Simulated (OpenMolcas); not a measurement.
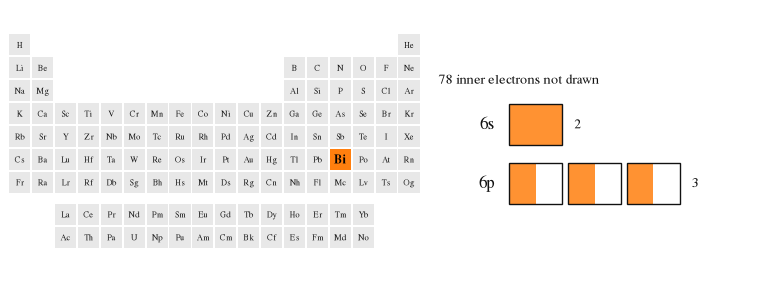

Left, the place of bismuth in the periodic table; right, the outer shells of the leading configuration of the lowest level: a box for each of the 2l + 1 orbitals, shaded by the share of the shell that is filled, with the electron count at the right.

## Bi: multiconfigurational calculation (part 1 of 2)

- system: Bi.
- method: state-averaged RASSCF, active space 3 electrons in the shells 6p 6d 7s; RAS3 6d 7s with at most 1 electron, basis ANO-RCC, DKH2 scalar Hamiltonian, spin-orbit coupling by RASSI with atomic mean-field integrals (OpenMolcas)

Input file:
```
&GATEWAY
Coord
1

Bi 0.0 0.0 0.0
Basis=ANO-RCC
Group=XYZ
NoMove
AngMom=0.0 0.0 0.0
AMFI
&SEWARD
&RASSCF
FileOrb=start.orb
Symmetry=2
Spin=4
nActEl=3 0 1
Inactive=21 19
Ras2=0 3
Ras3=6 0
CIRoot=1 1 1
SDav=1
CIMx=300
Iter=120 100
PrWF=0.3
OrbListing=Nothing
MaxOrb=0
Thrs=2.0e-7 1.0e-1 5.0e-4
Atom
>>> COPY $Project.JobIph JOB001
&RASSCF
FileOrb=start.orb
Symmetry=2
Spin=2
nActEl=3 0 1
Inactive=21 19
Ras2=0 3
Ras3=6 0
CIRoot=8 8 1
SDav=8
CIMx=300
Iter=120 100
PrWF=0.3
OrbListing=Nothing
MaxOrb=0
Thrs=2.0e-7 1.0e-1 5.0e-4
Atom
>>> COPY $Project.JobIph JOB002
&RASSCF
FileOrb=start.orb
Symmetry=1
Spin=4
nActEl=3 0 1
Inactive=21 19
Ras2=0 3
Ras3=6 0
CIRoot=15 15 1
SDav=18
CIMx=300
Iter=120 100
PrWF=0.3
OrbListing=Nothing
MaxOrb=0
Thrs=2.0e-7 1.0e-1 5.0e-4
Atom
>>> COPY $Project.JobIph JOB003
&RASSCF
FileOrb=start.orb
Symmetry=1
Spin=2
nActEl=3 0 1
Inactive=21 19
Ras2=0 3
Ras3=6 0
CIRoot=8 8 1
SDav=54
CIMx=300
Iter=120 100
PrWF=0.3
OrbListing=Nothing
MaxOrb=0
Thrs=2.0e-7 1.0e-1 5.0e-4
Atom
>>> COPY $Project.JobIph JOB004
&RASSI
NrOfJobIphs=4 1 8 15 8
1
1 2 3 4 5 6 7 8
1 2 3 4 5 6 7 8 9 10 11 12 13 14 15
1 2 3 4 5 6 7 8
IphNames
JOB001
JOB002
JOB003
JOB004
EJob
SpinOrbit
DIPRint=1.0
SOCoupling=1000.0
Subsets=2
MEES
Property=10
'ANGMOM' 1 'ANGMOM' 2 'ANGMOM' 3 'MLTPL  1' 1 'MLTPL  1' 2 'MLTPL  1' 3
'AMFI' 1 'AMFI' 2 'AMFI' 3 'MLTPL  2' 6
SOProperty=3
'ANGMOM' 1 'ANGMOM' 2 'ANGMOM' 3
```

The file start.orb holds starting orbitals from an earlier step. A driver script formed the levels outside the program, from RASSI's spin-orbit matrix and the active-space energies, averaged over the components of each term or state.

Hardware: 1 thread of Intel Xeon (Sapphire Rapids), 16 GiB of memory available, shared host.

Run as:
```bash
OMP_NUM_THREADS=1 MOLCAS_MEM=2252 MOLCAS_PROJECT=a pymolcas a.inp > a.log  # once for each step of the input, in one work folder
```

The program's output (extracts):
```
--- SEWARD ---
Basis set label: BI.ANO-RCC.........

      Electronic valence basis set:
      ------------------
      Associated Effective Charge  83.000000 au
      Associated Actual Charge     83.000000 au
      Nuclear Model: Point charge

      Shell  nPrim  nBasis  Cartesian Spherical Contaminant
         s      25      11        X
         p      22      10        X
         d      16       9                 X
         f      12       6                 X
         g       4       4                 X
                  Relativistic Douglas-Kroll-Hess integrals:
                    - DKH order of Hamiltonian: 2
                    - DKH order of Properties : 0
                  Atomic mean-field integrals
--- RASSCF ---
Wave function specifications:
      -----------------------------

      Number of closed shell electrons          80
      Number of electrons in active shells       3
      Max number of holes in RAS1 space          0
      Max nr of electrons in RAS3 space          1
      Number of inactive orbitals               40
      Number of active orbitals                  9
      Number of secondary orbitals             115
      Spin quantum number                      1.5
      State symmetry                             2
Orbital specifications:
      -----------------------

      Symmetry species                           1   2
                                                ag  au
      Frozen orbitals                            0   0
      Inactive orbitals                         21  19
      Active orbitals                            6   3
      RAS1 orbitals                              0   0
      RAS2 orbitals                              0   3
      RAS3 orbitals                              6   0
      Secondary orbitals                        65  50
      Deleted orbitals                           0   0
      Number of basis functions                 92  72
      Number of CSFs                             1
      Number of root(s) required                 1
      Iter CI   SX   CI       RASSCF       Energy    max ROT     max BLB   max BLB  Level Ln srch  Step   QN
          iter iter root      energy       change     param      element    value   shift minimum  type update
 Nr of preliminary CI iterations:   1
 ###############################################################################
 ###############################################################################
 ###                                                                         ###
 ###                                                                         ###
 ###    WARNING: Problems in orbital optimization.                           ###
 ###                                                                         ###
 ###                                                                         ###
 ###############################################################################
 ###############################################################################
  Warning: In symmetry  1, orbital p=  22 has diagonal density matrix element D(p,p) close to zero. D(p,p)=  0.000000E+00
  Warning: In symmetry  1, orbital p=  23 has diagonal density matrix element D(p,p) close to zero. D(p,p)=  0.000000E+00
        ...
  Warning: In symmetry  1, orbital p=  25 has diagonal density matrix element D(p,p) close to zero. D(p,p)=  0.000000E+00
  Warning: In symmetry  1, orbital p=  26 has diagonal density matrix element D(p,p) close to zero. D(p,p)=  0.000000E+00
  Warning: In symmetry  1, orbital p=  27 has diagonal density matrix element D(p,p) close to zero. D(p,p)=  0.000000E+00
        4   1    2    1  -509.88196019    0.00E+00  -7.75E-08   21  27 1 -3.24E-07   0.50   0.00    SX    NO
      Convergence after  4 iterations
        5   1    2    1  -509.88196019    1.09E-11  -7.75E-08   21  27 1 -2.75E-07   0.50   0.00    SX    NO
      Natural orbitals and occupation numbers for root  1
      sym 1:   0.000000   0.000000   0.000000   0.000000   0.000000   0.000000
      sym 2:   1.000000   1.000000   1.000000
::    RASSCF root number  1 Total energy: -21509.88196019
--- RASSCF ---
Wave function specifications:
      -----------------------------

      Number of closed shell electrons          80
      Number of electrons in active shells       3
      Max number of holes in RAS1 space          0
      Max nr of electrons in RAS3 space          1
      Number of inactive orbitals               40
      Number of active orbitals                  9
      Number of secondary orbitals             115
      Spin quantum number                      0.5
      State symmetry                             2
Orbital specifications:
      -----------------------

      Symmetry species                           1   2
                                                ag  au
      Frozen orbitals                            0   0
      Inactive orbitals                         21  19
      Active orbitals                            6   3
      RAS1 orbitals                              0   0
      RAS2 orbitals                              0   3
      RAS3 orbitals                              6   0
      Secondary orbitals                        65  50
      Deleted orbitals                           0   0
      Number of basis functions                 92  72
      Number of CSFs                             8
      Number of root(s) required                 8
      Iter CI   SX   CI       RASSCF       Energy    max ROT     max BLB   max BLB  Level Ln srch  Step   QN
          iter iter root      energy       change     param      element    value   shift minimum  type update
 Nr of preliminary CI iterations:   1
 ###############################################################################
 ###############################################################################
 ###                                                                         ###
 ###                                                                         ###
 ###    WARNING: Problems in orbital optimization.                           ###
 ###                                                                         ###
 ###                                                                         ###
 ###############################################################################
 ###############################################################################
  Warning: In symmetry  1, orbital p=  22 has diagonal density matrix element D(p,p) close to zero. D(p,p)=  0.000000E+00
  Warning: In symmetry  1, orbital p=  23 has diagonal density matrix element D(p,p) close to zero. D(p,p)=  0.000000E+00
        ...
  Warning: In symmetry  1, orbital p=  25 has diagonal density matrix element D(p,p) close to zero. D(p,p)=  0.000000E+00
  Warning: In symmetry  1, orbital p=  26 has diagonal density matrix element D(p,p) close to zero. D(p,p)=  0.000000E+00
  Warning: In symmetry  1, orbital p=  27 has diagonal density matrix element D(p,p) close to zero. D(p,p)=  0.000000E+00
        9   1    8    0  -509.81076657   -6.57E-08   2.56E-05   21  27 1 -3.27E-05   0.50   1.27    QN   YES
      Convergence after  9 iterations
       10   1    8    0  -509.81076657   -4.04E-09   2.56E-05   21  27 1 -9.71E-06   0.50   1.27    QN   YES
      Natural orbitals and occupation numbers for root  1
      sym 1:   0.000000   0.000000   0.000000   0.000000   0.000000   0.000000
      sym 2:   1.000000   1.000000   1.000000
      Natural orbitals and occupation numbers for root  2
      sym 1:   0.000000   0.000000   0.000000   0.000000   0.000000   0.000000
      sym 2:   1.000000   1.000000   1.000000
      Natural orbitals and occupation numbers for root  3
      sym 1:   0.000000   0.000000   0.000000   0.000000   0.000000   0.000000
      sym 2:   1.000000   1.000000   1.000000
::    RASSCF root number  1 Total energy: -21509.82478336
::    RASSCF root number  2 Total energy: -21509.82478336
::    RASSCF root number  3 Total energy: -21509.82478336
::    RASSCF root number  4 Total energy: -21509.82478336
::    RASSCF root number  5 Total energy: -21509.82478336
::    RASSCF root number  6 Total energy: -21509.78740525
::    RASSCF root number  7 Total energy: -21509.78740525
::    RASSCF root number  8 Total energy: -21509.78740525
--- RASSCF ---
Wave function specifications:
      -----------------------------

      Number of closed shell electrons          80
      Number of electrons in active shells       3
      Max number of holes in RAS1 space          0
      Max nr of electrons in RAS3 space          1
      Number of inactive orbitals               40
      Number of active orbitals                  9
      Number of secondary orbitals             115
      Spin quantum number                      1.5
      State symmetry                             1
Orbital specifications:
      -----------------------

      Symmetry species                           1   2
                                                ag  au
      Frozen orbitals                            0   0
      Inactive orbitals                         21  19
      Active orbitals                            6   3
      RAS1 orbitals                              0   0
      RAS2 orbitals                              0   3
      RAS3 orbitals                              6   0
      Secondary orbitals                        65  50
      Deleted orbitals                           0   0
      Number of basis functions                 92  72
      Number of CSFs                            18
      Number of root(s) required                15
      Iter CI   SX   CI       RASSCF       Energy    max ROT     max BLB   max BLB  Level Ln srch  Step   QN
          iter iter root      energy       change     param      element    value   shift minimum  type update
 Nr of preliminary CI iterations:   1
      Total energies have been shifted. Add               -21000.00 au
        1   1   25    0  -509.63448864    0.00E+00  -1.27E-02   22  25 2 -1.38E-03*  0.00   0.00    SX    NO
        2   1   26    0  -509.63466602   -1.77E-04*  3.07E-03   22  28 2  4.18E-04   0.00   0.00    SX    NO
        3   1   24    0  -509.63467724   -1.12E-05*  7.44E-04   22  25 2 -1.84E-04   0.00   0.00    SX    NO
        4   1   22    0  -509.63467806   -8.16E-07*  5.53E-04   19  35 1 -1.02E-04   0.00   0.00    SX    NO
        5   1   23    0  -509.63467813   -7.32E-08   1.90E-04   15  28 1 -7.09E-05   0.00   0.79    QN   YES
      Convergence after  5 iterations
        6   1   23    0  -509.63467815   -1.75E-08   1.90E-04   12  35 1  1.29E-05   0.00   0.79    QN   YES
      Natural orbitals and occupation numbers for root  1
      sym 1:   0.000106  -0.000000   0.000000   0.000106  -0.000000   0.999789
      sym 2:   0.000211   0.999894   0.999894
      Natural orbitals and occupation numbers for root  2
      sym 1:   0.000106   0.000106  -0.000000   0.000000   0.000000   0.999789
      sym 2:   0.999894   0.000211   0.999894
      Natural orbitals and occupation numbers for root  3
      sym 1:  -0.000000   0.000106   0.000000   0.000106  -0.000000   0.999789
      sym 2:   0.999894   0.999894   0.000211
::    RASSCF root number  1 Total energy: -21509.68575041
::    RASSCF root number  2 Total energy: -21509.68575040
::    RASSCF root number  3 Total energy: -21509.68575040
::    RASSCF root number  4 Total energy: -21509.62701187
::    RASSCF root number  5 Total energy: -21509.62701187
::    RASSCF root number  6 Total energy: -21509.62701187
::    RASSCF root number  7 Total energy: -21509.62701186
::    RASSCF root number  8 Total energy: -21509.62701186
::    RASSCF root number  9 Total energy: -21509.62701186
::    RASSCF root number 10 Total energy: -21509.62701186
::    RASSCF root number 11 Total energy: -21509.61476759
::    RASSCF root number 12 Total energy: -21509.61476759
::    RASSCF root number 13 Total energy: -21509.61476759
::    RASSCF root number 14 Total energy: -21509.61476759
::    RASSCF root number 15 Total energy: -21509.61476759
--- RASSCF ---
Wave function specifications:
      -----------------------------

      Number of closed shell electrons          80
      Number of electrons in active shells       3
      Max number of holes in RAS1 space          0
      Max nr of electrons in RAS3 space          1
      Number of inactive orbitals               40
      Number of active orbitals                  9
      Number of secondary orbitals             115
      Spin quantum number                      0.5
      State symmetry                             1
Orbital specifications:
      -----------------------

      Symmetry species                           1   2
                                                ag  au
      Frozen orbitals                            0   0
      Inactive orbitals                         21  19
      Active orbitals                            6   3
      RAS1 orbitals                              0   0
      RAS2 orbitals                              0   3
      RAS3 orbitals                              6   0
      Secondary orbitals                        65  50
      Deleted orbitals                           0   0
      Number of basis functions                 92  72
      Number of CSFs                            54
      Number of root(s) required                 8
      Iter CI   SX   CI       RASSCF       Energy    max ROT     max BLB   max BLB  Level Ln srch  Step   QN
          iter iter root      energy       change     param      element    value   shift minimum  type update
 Nr of preliminary CI iterations:   1
      Total energies have been shifted. Add               -21000.00 au
        1   1   26    0  -509.65389925    0.00E+00   4.11E-02   21  27 1  1.14E-02*  0.00   0.00    SX    NO
        2   1   26    0  -509.65459947   -7.00E-04*  2.62E-03   27  28 1 -1.34E-03*  0.00   0.00    SX    NO
        3   1   24    0  -509.65461270   -1.32E-05*  1.10E-03   20  33 1  2.79E-04   0.00   0.00    SX    NO
        4   1   22    0  -509.65461353   -8.26E-07*  3.76E-04   15  28 1  2.17E-04   0.00   0.00    SX    NO
        5   1   19    0  -509.65461360   -7.41E-08   1.49E-04   20  33 1  1.34E-04   0.00   0.73    QN   YES
      Convergence after  5 iterations
        6   1   19    0  -509.65461363   -2.90E-08   1.49E-04    7  35 2 -5.50E-06   0.00   0.73    QN   YES
      Natural orbitals and occupation numbers for root  1
      sym 1:   0.027665   0.004468   0.004468   0.027665  -0.000000   0.935734
      sym 2:   0.055330   0.972335   0.972335
      Natural orbitals and occupation numbers for root  2
      sym 1:   0.004468   0.027665  -0.000000   0.027665   0.004468   0.935734
      sym 2:   0.972335   0.972335   0.055330
      Natural orbitals and occupation numbers for root  3
      sym 1:   0.027665   0.027665  -0.000000   0.004468   0.004468   0.935734
      sym 2:   0.972335   0.055330   0.972335
::    RASSCF root number  1 Total energy: -21509.67386611
::    RASSCF root number  2 Total energy: -21509.67386611
::    RASSCF root number  3 Total energy: -21509.67386611
::    RASSCF root number  4 Total energy: -21509.64306215
::    RASSCF root number  5 Total energy: -21509.64306215
::    RASSCF root number  6 Total energy: -21509.64306214
::    RASSCF root number  7 Total energy: -21509.64306214
::    RASSCF root number  8 Total energy: -21509.64306214
```

(Continued in part 2.) Outcome of the run: converged.

The OpenMolcas run behind this needed 1.8 min of wall time on one thread of Intel Xeon Platinum 8488C (Sapphire Rapids). The machine was shared with other jobs, which can slow a run.
